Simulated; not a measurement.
**In2HSe2: geometry relaxation (part 1 of 3)**

In2HSe2 (slab, 5 atoms in the cell), computed with DFT PBE+D3(BJ), scalar-relativistic, plane waves, PAW, PAW set soft_1, spin-polarised.

The structure derives from an entry of the Crystallography Open Database. The input holds or restrains some coordinates. Forces given for the steps count only the free coordinates. Figures and captions count atoms from 1; the log counts them from 0 in places.

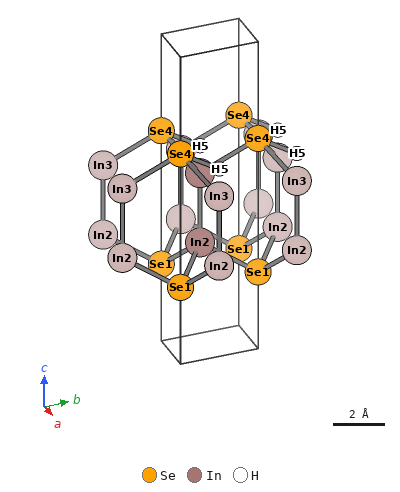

*The starting structure (ball-and-stick view of the cell of the calculation, with the vacuum cut short, seen slightly off an axis; neighbours outside the cell are drawn fainter; atoms are numbered from 1 in the order of the input). An atom can appear more than once, as a periodic image.*

The input
```yaml
crystal:
  lattice:
    - [4.0266103726, 0.0, 0.0]
    - [-2.0133051863, 3.4871468738, 0.0]
    - [0.0, 0.0, 20.8853553747]
  atoms:
    - { symbol: Se, position: [0.0, 0.0, 0.1915217591] }
    - { symbol: In, position: [0.6666666667, 0.3333333333, 0.2535479421] }
    - { symbol: In, position: [0.6666666667, 0.3333333333, 0.3873488619] }
    - { symbol: Se, position: [0.0, 0.0, 0.4493749427] }
    - { symbol: H, position: [0.2222222222, 0.4444444444, 0.4171743157], spin: 1.0 }
basis:
  ecutwfc: 420
kpoints:
  mp_grid: { grid: [9, 9, 1] }
hamiltonian:
  xc: pbe
  pseudopotentials: { kind: paw, paw: { folder: soft_1 } }
  dispersion: d3bj
scf:
  occupations: { method: gaussian, width: 0.05 }
output:
  forces: true
  eigenvalues: true
  populations: true
  write_density: true
  write_potential: true
  elf: true
  volumetric_format: npy
magnetization:
  spin_polarized: true
relax:
  adjacent_minimum: "off"
  f_tol: 0.025
  max_steps: 16
  constraints: [{ sites: [0, 1, 2, 3] }, { sites: [4], fix: xy }]
efield:
  axis: 3
  dipole_correction: true
  ramp_width: 0.04
```

Run as:
```bash
dft run input.yaml --threads 2 --pin off --max-ram 6144MiB --backend cpu --events-out ev --progress --plain --runs-dir out
```

Log
```
Engine: dft, x86_64-unknown-linux-gnu
Pseudopotentials: kind: paw
Pseudopotential: Se, paw, valence charge 16, recommended cutoff 420 eV (normal), [file]
Pseudopotential: In, paw, valence charge 13, recommended cutoff 420 eV (normal), [file]
Pseudopotential: H, paw, valence charge 1, recommended cutoff 420 eV (normal), [file]
Functional definition: PBE
  parameter kappa = 0.804
  parameter beta = 0.06672455060314922
  exchange = pbe_x(kappa = kappa, mu = beta*pi^2/3)
  correlation = pbe_c(beta = beta)
Crystal: 5 atoms, lattice volume = 293.259 Å³
Basis set: ecut = 420 eV, 5769 PW (Γ), exchange–correlation on 54×54×288 points (8 copies of the dense FFT grid, shifted against one another)
Bands: 36, of which v1, the nominal top of the filled ones, is band 30 counted from 1 (29 counted from 0)
Symmetry: 2 space group operations
k-points: 25 of 81 (time reversal used)
Non-local potential: Se, projectors of the file, l = 0: 2, l = 1: 2, l = 2: 3, l = 3: 1
Non-local potential: In, projectors of the file, l = 0: 2, l = 1: 2, l = 2: 2, l = 3: 1
Non-local potential: H, projectors of the file, l = 0: 2, l = 1: 1
PAW form: soft (Blöchl's): semilocal exchange-correlation on the pseudo side does not see the compensation charge
PAW one-centre angular grid: Se, 590 points (default); XC on 64 Gauss nodes
PAW one-centre angular grid: In, 590 points (default); XC on 64 Gauss nodes
PAW one-centre angular grid: H, 110 points (default); XC on 64 Gauss nodes
Initial density: superposition of atomic densities (neutral atoms: chi_scale 0, normalization atom)
Starting moments: Σ|m| = 1 μB on 1 of 5 sites
Initial wavefunctions: pseudopotential atomic-orbital guess
Functional: x = pbe(κ = 0.804, μ = 0.2195149727645171), c = pbe(β = 0.06672455060314922)
iter 1 solved again at ethr=2.97e-3 eV; its pass at ethr=3.10e-3 eV (dr2=1.75e0 eV) is discarded
SCF iter   1: F=—  HF=-22150.417999 eV  |F-HF|=—  |Δ(HF+E_count)|=         —  Δρ=1.27e-2 (↑9.33e-3 ↓1.27e-2)  dr2=1.76e0  dr2_m=9.52e-2  M=0.676 μB ∫|m|=0.697 μB  β_m=0.30  ethr=2.97e-3  p=0.000 e·Å  D=3.75e-6 V/Å  ΔV_dip=-0.00 eV  dr2_dipole=8.97e-3  V_vac-E_F(+/−)=4.73/4.73 eV  ⟨swp⟩=1.0  Hψ=11035  notcnv=0
efield: sawtooth ramp at fractional position 0.8004 (placed from the atoms, in the widest stretch of the axis that holds none; the zero of the levels goes with the place), width 0.0400; the density the first Hamiltonian is built on has a dipole p = 0.000 e·Å; the dipole correction subtracts the counter field D = 3.75e-6 V/Å, which shifts the + side's vacuum level by -0.00 eV against the − side's; the planar-averaged density in the ramp window peaks in size at 1.2e-5 e/Å³
preconditioner: auto → LDOS  [metal: Δε(μ)=0.013 eV  Ē_g=13.566 eV  σ=0.050 eV  W_gap=0.14  n_scr=54 (ndim 8)  ℏωp=13.5 eV  f_vac=0.581  D(μ)=1.64/eV (n_scr^D=6)]
spin=Collinear: LDOS preconditioning applied to the charge; magnetization (m = ρ↑ − ρ↓) channel mixes plain (no charge-response kernel on spin).
SCF iter   2: F=—  HF=-22150.350279 eV  |F-HF|=—  |Δ(HF+E_count)|=   6.77e-2  Δρ=1.02e-2 (↑6.18e-3 ↓1.02e-2)  dr2=6.57e-1  dr2_m=7.31e-2  M=0.589 μB ∫|m|=0.607 μB  β_m=0.30  ethr=2.97e-3  p=0.014 e·Å  D=8.91e-3 V/Å  ΔV_dip=-0.19 eV  dr2_dipole=1.57e-3  V_vac-E_F(+/−)=4.63/4.82 eV  ⟨swp⟩=2.6  Hψ=2504  notcnv=0  defer=1  κ⁻¹=1.0e0(r=1)
preconditioner: auto → Resta (q_TF=auto, 2.088 Å⁻¹)  ε∞=2.0  [insulator: Δε(μ)=0.055 eV  Ē_g=13.696 eV  σ=0.050 eV  W_gap=0.55  n_scr=54 (ndim 8)  ℏωp=13.5 eV  f_vac=0.584  D(μ)=1.09/eV (n_scr^D=4)  ε∞_Penn≈2.0  vacuum switching on, ρ_ref=1.4e-2 e/Å³]
spin=Collinear: Resta preconditioning applied to the charge; magnetization (m = ρ↑ − ρ↓) channel mixes plain (no charge-response kernel on spin).
SCF iter   3: F=—  HF=-22150.345274 eV  |F-HF|=—  |Δ(HF+E_count)|=   5.00e-3  Δρ=7.00e-3 (↑4.29e-3 ↓7.00e-3)  dr2=1.50e-1  dr2_m=6.13e-2  M=0.513 μB ∫|m|=0.536 μB  β_m=0.30  ethr=1.11e-3  p=-0.014 e·Å  D=-8.82e-3 V/Å  ΔV_dip=0.18 eV  dr2_dipole=1.75e-2  V_vac-E_F(+/−)=4.43/4.25 eV  ⟨swp⟩=2.7  Hψ=2999  notcnv=0  defer=94  κ⁻¹=3.1e-1(r=2)
SCF iter   4: F=—  HF=-22150.395028 eV  |F-HF|=—  |Δ(HF+E_count)|=   4.98e-2  Δρ=5.29e-3 (↑3.46e-3 ↓5.29e-3)  dr2=5.49e-2  dr2_m=4.06e-2  M=0.506 μB ∫|m|=0.518 μB  β_m=0.30  ethr=2.54e-4  p=0.017 e·Å  D=1.04e-2 V/Å  ΔV_dip=-0.22 eV  dr2_dipole=2.99e-3  V_vac-E_F(+/−)=4.24/4.45 eV  ⟨swp⟩=2.5  Hψ=2459  notcnv=0  defer=95  κ⁻¹=6.3e-2(r=3)
SCF iter   5: F=—  HF=-22150.428797 eV  |F-HF|=—  |Δ(HF+E_count)|=   3.38e-2  Δρ=3.45e-3 (↑3.10e-3 ↓3.45e-3)  dr2=5.36e-3  dr2_m=2.74e-2  M=0.505 μB ∫|m|=0.513 μB  β_m=0.30  ethr=9.31e-5  p=0.011 e·Å  D=6.64e-3 V/Å  ΔV_dip=-0.14 eV  dr2_dipole=6.39e-5  V_vac-E_F(+/−)=4.17/4.31 eV  ⟨swp⟩=2.1  Hψ=2693  notcnv=0  defer=99  κ⁻¹=4.5e-3(r=4)
SCF iter   6: F=—  HF=-22150.451372 eV  |F-HF|=—  |Δ(HF+E_count)|=   2.26e-2  Δρ=2.63e-3 (↑2.63e-3 ↓2.55e-3)  dr2=7.59e-4  dr2_m=1.79e-2  M=0.494 μB ∫|m|=0.501 μB  β_m=0.30  ethr=9.08e-6  p=0.014 e·Å  D=8.56e-3 V/Å  ΔV_dip=-0.18 eV  dr2_dipole=8.30e-7  V_vac-E_F(+/−)=4.15/4.33 eV  ⟨swp⟩=2.0  Hψ=2800  notcnv=0  defer=99  κ⁻¹=6.8e-4(r=5)
SCF iter   7: F=—  HF=-22150.464588 eV  |F-HF|=—  |Δ(HF+E_count)|=   1.32e-2  Δρ=2.10e-3 (↑2.07e-3 ↓2.10e-3)  dr2=2.14e-4  dr2_m=1.17e-2  M=0.476 μB ∫|m|=0.483 μB  β_m=0.30  ethr=1.29e-6  p=0.014 e·Å  D=8.74e-3 V/Å  ΔV_dip=-0.18 eV  dr2_dipole=8.35e-6  V_vac-E_F(+/−)=4.17/4.35 eV  ⟨swp⟩=2.8  Hψ=2836  notcnv=0  defer=99  κ⁻¹=1.3e-4(r=6)
SCF iter   8: F=—  HF=-22150.473113 eV  |F-HF|=—  |Δ(HF+E_count)|=   8.52e-3  Δρ=1.72e-3 (↑1.71e-3 ↓1.72e-3)  dr2=5.53e-5  dr2_m=7.88e-3  M=0.455 μB ∫|m|=0.461 μB  β_m=1.20  ethr=3.62e-7  p=0.015 e·Å  D=9.25e-3 V/Å  ΔV_dip=-0.19 eV  dr2_dipole=7.29e-7  V_vac-E_F(+/−)=4.16/4.36 eV  ⟨swp⟩=3.0  Hψ=2973  notcnv=0  defer=99
Mixer restart at iter 8: flushing history
spin-set hold released at iteration 8 (site moments contracting): the magnetisation degrees of freedom join the quasi-Newton model from the next iteration; the mixer history was flushed
SCF iter   9: F=—  HF=-22150.488409 eV  |F-HF|=—  |Δ(HF+E_count)|=   1.53e-2  Δρ=6.69e-4 (↑6.69e-4 ↓6.60e-4)  dr2=3.43e-4  dr2_m=1.14e-3  M=0.365 μB ∫|m|=0.373 μB  β_m=1.20  ethr=2.65e-8  p=0.015 e·Å  D=9.40e-3 V/Å  ΔV_dip=-0.20 eV  dr2_dipole=4.72e-5  V_vac-E_F(+/−)=4.17/4.36 eV  ⟨swp⟩=27.3  Hψ=26376  notcnv=0  κ⁻¹=1.0e0(r=1)
density mixer auto → broyden: no gap read (density of states about μ 0.45 of a free-electron gas's, 54 screened modes)
SCF iter  10: F=—  HF=-22150.492366 eV  |F-HF|=—  |Δ(HF+E_count)|=   3.96e-3  Δρ=2.80e-4 (↑2.80e-4 ↓2.24e-4)  dr2=1.60e-4  dr2_m=1.44e-4  M=0.300 μB ∫|m|=0.307 μB  β_m=1.20  ethr=9.36e-8  p=0.018 e·Å  D=1.09e-2 V/Å  ΔV_dip=-0.23 eV  dr2_dipole=4.21e-5  V_vac-E_F(+/−)=4.16/4.39 eV  ⟨swp⟩=3.5  Hψ=4028  notcnv=0  κ⁻¹=2.4e-1(r=2)
SCF iter  11: F=—  HF=-22150.493368 eV  |F-HF|=—  |Δ(HF+E_count)|=   1.00e-3  Δρ=1.79e-4 (↑1.79e-4 ↓1.07e-4)  dr2=9.69e-5  dr2_m=3.63e-5  M=0.271 μB ∫|m|=0.277 μB  β_m=1.20  ethr=9.36e-8  p=0.016 e·Å  D=9.93e-3 V/Å  ΔV_dip=-0.21 eV  dr2_dipole=3.49e-6  V_vac-E_F(+/−)=4.17/4.38 eV  ⟨swp⟩=3.0  Hψ=3034  notcnv=0  defer=5  κ⁻¹=3.6e-2(r=3)
SCF iter  12: F=—  HF=-22150.493958 eV  |F-HF|=—  |Δ(HF+E_count)|=   5.90e-4  Δρ=1.14e-4 (↑1.14e-4 ↓7.36e-5)  dr2=4.97e-5  dr2_m=1.17e-5  M=0.246 μB ∫|m|=0.251 μB  β_m=1.20  ethr=9.36e-8  p=0.016 e·Å  D=1.01e-2 V/Å  ΔV_dip=-0.21 eV  dr2_dipole=2.45e-6  V_vac-E_F(+/−)=4.18/4.39 eV  ⟨swp⟩=3.0  Hψ=2947  notcnv=0  defer=6  κ⁻¹=3.3e-3(r=4)
SCF iter  13: F=—  HF=-22150.494346 eV  |F-HF|=—  |Δ(HF+E_count)|=   3.88e-4  Δρ=6.45e-5 (↑6.45e-5 ↓4.77e-5)  dr2=1.63e-5  dr2_m=4.31e-6  M=0.218 μB ∫|m|=0.223 μB  β_m=1.20  ethr=8.42e-8  p=0.016 e·Å  D=9.67e-3 V/Å  ΔV_dip=-0.20 eV  dr2_dipole=2.98e-8  V_vac-E_F(+/−)=4.19/4.39 eV  ⟨swp⟩=3.0  Hψ=2864  notcnv=0  defer=11  κ⁻¹=1.4e-3(r=5)
SCF iter  14: F=—  HF=-22150.494459 eV  |F-HF|=—  |Δ(HF+E_count)|=   1.13e-4  Δρ=3.54e-5 (↑3.54e-5 ↓3.32e-5)  dr2=3.81e-6  dr2_m=2.31e-6  M=0.190 μB ∫|m|=0.194 μB  β_m=1.20  ethr=2.65e-8  p=0.015 e·Å  D=9.46e-3 V/Å  ΔV_dip=-0.20 eV  dr2_dipole=4.56e-8  V_vac-E_F(+/−)=4.19/4.39 eV  ⟨swp⟩=18.9  Hψ=21002  notcnv=0  κ⁻¹=2.7e-4(r=6)
SCF iter  15: F=—  HF=-22150.494480 eV  |F-HF|=—  |Δ(HF+E_count)|=   2.12e-5  Δρ=2.83e-5 (↑2.83e-5 ↓2.61e-5)  dr2=1.83e-6  dr2_m=1.61e-6  M=0.174 μB ∫|m|=0.178 μB  β_m=1.20  ethr=6.46e-9  p=0.015 e·Å  D=9.40e-3 V/Å  ΔV_dip=-0.20 eV  dr2_dipole=5.76e-8  V_vac-E_F(+/−)=4.19/4.39 eV  ⟨swp⟩=14.3  Hψ=18185  notcnv=0  κ⁻¹=7.9e-5(r=7)
SCF iter  16: F=—  HF=-22150.494505 eV  |F-HF|=—  |Δ(HF+E_count)|=   2.47e-5  Δρ=2.48e-5 (↑2.48e-5 ↓2.39e-5)  dr2=9.14e-7  dr2_m=1.41e-6  M=0.156 μB ∫|m|=0.160 μB  β_m=1.20  ethr=3.11e-9  p=0.015 e·Å  D=9.34e-3 V/Å  ΔV_dip=-0.20 eV  dr2_dipole=3.76e-8  V_vac-E_F(+/−)=4.19/4.39 eV  ⟨swp⟩=14.8  Hψ=18361  notcnv=0  κ⁻¹=1.9e-5(r=8)
SCF iter  17: F=—  HF=-22150.494544 eV  |F-HF|=—  |Δ(HF+E_count)|=   3.94e-5  Δρ=2.28e-5 (↑2.28e-5 ↓2.21e-5)  dr2=4.08e-7  dr2_m=1.28e-6  M=0.128 μB ∫|m|=0.131 μB  β_m=1.20  ethr=1.55e-9  p=0.015 e·Å  D=9.26e-3 V/Å  ΔV_dip=-0.19 eV  dr2_dipole=3.25e-8  V_vac-E_F(+/−)=4.19/4.38 eV  ⟨swp⟩=16.2  Hψ=20526  notcnv=0  κ⁻¹=2.6e-5(r=8)
SCF iter  18: F=—  HF=-22150.494579 eV  |F-HF|=—  |Δ(HF+E_count)|=   3.45e-5  Δρ=1.89e-5 (↑1.89e-5 ↓1.83e-5)  dr2=2.39e-7  dr2_m=8.91e-7  M=0.101 μB ∫|m|=0.103 μB  β_m=1.20  ethr=6.91e-10  p=0.015 e·Å  D=9.19e-3 V/Å  ΔV_dip=-0.19 eV  dr2_dipole=2.62e-8  V_vac-E_F(+/−)=4.19/4.38 eV  ⟨swp⟩=16.2  Hψ=20620  notcnv=0  κ⁻¹=6.0e-5(r=8)
SCF iter  19: F=—  HF=-22150.494612 eV  |F-HF|=—  |Δ(HF+E_count)|=   3.38e-5  Δρ=1.26e-5 (↑1.09e-5 ↓1.26e-5)  dr2=2.66e-7  dr2_m=3.12e-7  M=0.064 μB ∫|m|=0.065 μB  β_m=1.20  ethr=4.05e-10  p=0.015 e·Å  D=9.10e-3 V/Å  ΔV_dip=-0.19 eV  dr2_dipole=2.68e-10  V_vac-E_F(+/−)=4.19/4.38 eV  ⟨swp⟩=16.8  Hψ=21151  notcnv=0  κ⁻¹=2.9e-4(r=8)
SCF iter  20: F=—  HF=-22150.494612 eV  |F-HF|=—  |Δ(HF+E_count)|=   4.81e-8  Δρ=1.17e-5 (↑1.17e-5 ↓1.07e-5)  dr2=1.51e-7  dr2_m=3.12e-7  M=0.064 μB ∫|m|=0.065 μB  β_m=1.20  ethr=4.05e-10  p=0.015 e·Å  D=9.13e-3 V/Å  ΔV_dip=-0.19 eV  dr2_dipole=2.70e-9  V_vac-E_F(+/−)=4.19/4.38 eV  ⟨swp⟩=11.0  Hψ=13313  notcnv=0  κ⁻¹=6.3e-4(r=8)
SCF iter  21: F=—  HF=-22150.494627 eV  |F-HF|=—  |Δ(HF+E_count)|=   1.51e-5  Δρ=1.90e-5 (↑9.32e-6 ↓1.90e-5)  dr2=2.15e-6  dr2_m=1.45e-7  M=0.021 μB ∫|m|=0.021 μB  β_m=1.20  ethr=2.56e-10  p=0.015 e·Å  D=9.04e-3 V/Å  ΔV_dip=-0.19 eV  dr2_dipole=4.32e-8  V_vac-E_F(+/−)=4.19/4.38 eV  ⟨swp⟩=17.3  Hψ=21353  notcnv=0  κ⁻¹=1.6e-3(r=8)
SCF iter  22: F=—  HF=-22150.494628 eV  |F-HF|=—  |Δ(HF+E_count)|=   2.29e-7  Δρ=1.71e-5 (↑8.53e-6 ↓1.71e-5)  dr2=1.76e-6  dr2_m=1.15e-7  M=0.019 μB ∫|m|=0.019 μB  β_m=1.20  ethr=2.56e-10  p=0.015 e·Å  D=9.05e-3 V/Å  ΔV_dip=-0.19 eV  dr2_dipole=3.37e-8  V_vac-E_F(+/−)=4.19/4.38 eV  ⟨swp⟩=11.6  Hψ=13874  notcnv=0  κ⁻¹=2.5e-4(r=8)
SCF iter  23: F=—  HF=-22150.494628 eV  |F-HF|=—  |Δ(HF+E_count)|=   9.22e-8  Δρ=2.73e-6 (↑2.36e-6 ↓2.73e-6)  dr2=1.65e-8  dr2_m=1.25e-8  M=0.019 μB ∫|m|=0.020 μB  β_m=1.20  ethr=2.56e-10  p=0.015 e·Å  D=9.10e-3 V/Å  ΔV_dip=-0.19 eV  dr2_dipole=4.79e-11  V_vac-E_F(+/−)=4.19/4.38 eV  ⟨swp⟩=11.8  Hψ=14262  notcnv=0  κ⁻¹=4.7e-5(r=8)
SCF iter  24: F=-22150.494629 eV  HF=-22150.494629 eV  |F-HF|=6.02e-9  |Δ(HF+E_count)|=   7.79e-7  Δρ=2.42e-6 (↑1.33e-6 ↓2.42e-6)  dr2=2.33e-8  dr2_m=4.30e-9  M=0.011 μB ∫|m|=0.012 μB  ethr=2.79e-11  p=0.015 e·Å  D=9.10e-3 V/Å  ΔV_dip=-0.19 eV  dr2_dipole=5.49e-10  V_vac-E_F(+/−)=4.19/4.38 eV  ⟨swp⟩=13.0  Hψ=17629  notcnv=0
SCF 1 converged in 24 iterations: F = -22150.494629 eV  dr2 = 2.33e-8
  greatest PAW one-centre occupation: 1.000 electrons in one spin orbital (limit 2), on the Se atom at site 3 (counted from 0), in its partial waves of l = 2
relax step   1: F+E_penalty+E_count = -22150.49462859 eV  Δ(F+E_penalty+E_count) = +0.000e0 eV  max|allowed force component| = 1.019e-1 eV/Å  Δτ_max = 0.0000 Å  (24 SCF iters, dr2 threshold 1.56e-5 eV, accepted)
Initial density: handed on by an earlier stage of this run
Starting moments: Σ|m| = 1 μB on 1 of 5 sites; this step starts from the density that it was given
Initial wavefunctions: those handed on with the density
iter 1 solved again at ethr=2.69e-6 eV; its pass at ethr=3.10e-3 eV (dr2=1.59e-3 eV) is discarded
```

Cost: the PBE+D3(BJ) relaxation behind this (5 atoms in its input) needed 9.8 min of wall time on 2 threads of Intel Xeon Platinum 8488C (Sapphire Rapids), with a peak memory of 0.8 GiB. The host was shared with other jobs. The program was a development build.
